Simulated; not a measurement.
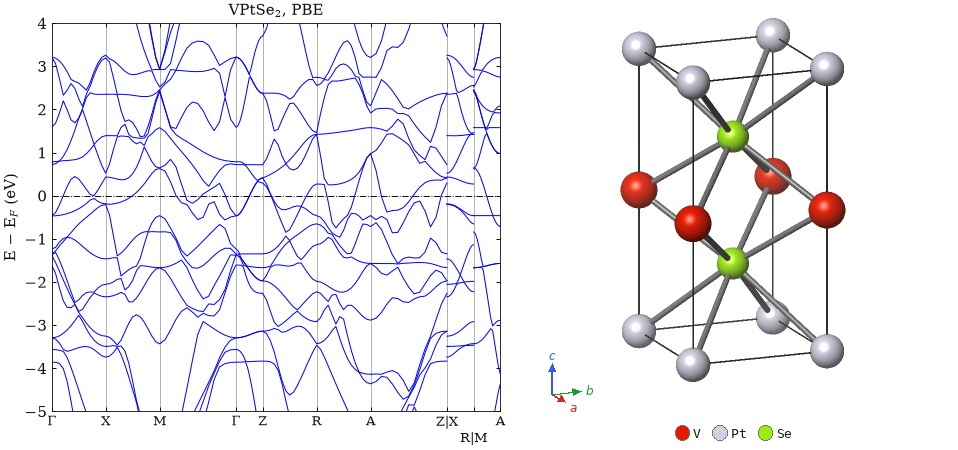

Band structure, beside the structure. Energies are counted from the Fermi level.

Input of the run:

```
crystal:
  lattice:
    - [3.1704666861, 0.0, 0.0]
    - [0.0, 3.1704666861, 0.0]
    - [0.0, 0.0, 6.4001149728]
  atoms:
    - { symbol: V, position: [0.0, 0.0, 0.5] }
    - { symbol: Pt, position: [0.0, 0.0, 0.0] }
    - { symbol: Se, position: [0.5, 0.5, 0.2753347991] }
    - { symbol: Se, position: [0.5, 0.5, 0.7246652009] }
basis:
  ecutwfc: 420
kpoints:
  mp_grid: { grid: [14, 14, 8] }
  band_path:
    path:
      - [[0.0, 0.0, 0.0], [0.0, 0.5, 0.0], [0.5, 0.5, 0.0], [0.0, 0.0, 0.0], [0.0, 0.0, 0.5], [0.0, 0.5, 0.5], [0.5, 0.5, 0.5], [0.0, 0.0, 0.5]]
      - [[0.0, 0.5, 0.0], [0.0, 0.5, 0.5]]
      - [[0.5, 0.5, 0.0], [0.5, 0.5, 0.5]]
    npoints: 14
hamiltonian:
  xc: pbe
scf:
  occupations: { method: gaussian, width: 0.1 }
  n_extra_bands: 10
output:
  forces: true
  stress: true
  eigenvalues: true
  populations: true
  dos: { projected: true, de: 0.02, nscf_kmesh: { grid: [17, 17, 10] } }
  bader: true
  write_density: true
  write_potential: true
  elf: true
  volumetric_format: npy
```

Launched with:
```bash
dft run input.yaml --threads 1 --pin off --max-ram 2560MiB --backend cpu --events-out ev --progress --plain --runs-dir out
```

**Does this material conduct, going by its bands?**

A metal: 2 bands cross the Fermi level along this path.

**Which levels at X lie nearest to the Fermi level?**

At X the nearest levels lie 0.19 eV below and 0.43 eV above the Fermi level.

**On which lines of the path do bands cross the Fermi level?**

Bands cross the Fermi level on Γ–X, X–M, M–Γ, Γ–Z, Z–R, R–A, A–Z and M–A, and not on X–R.

The run has no spin polarisation, so a magnetic state may lie lower. The structure is an invented one, so it need not be a known or stable phase. Spin-orbit coupling is left out, which matters for Pt.

Run time: the PBE single point behind this (4 atoms in its input) took 2.5 min of wall time on one thread of Intel Xeon at 2.5 GHz (Skylake/Cascade Lake), with a peak memory of 0.76 GiB. The host was shared, and the program was a development build.
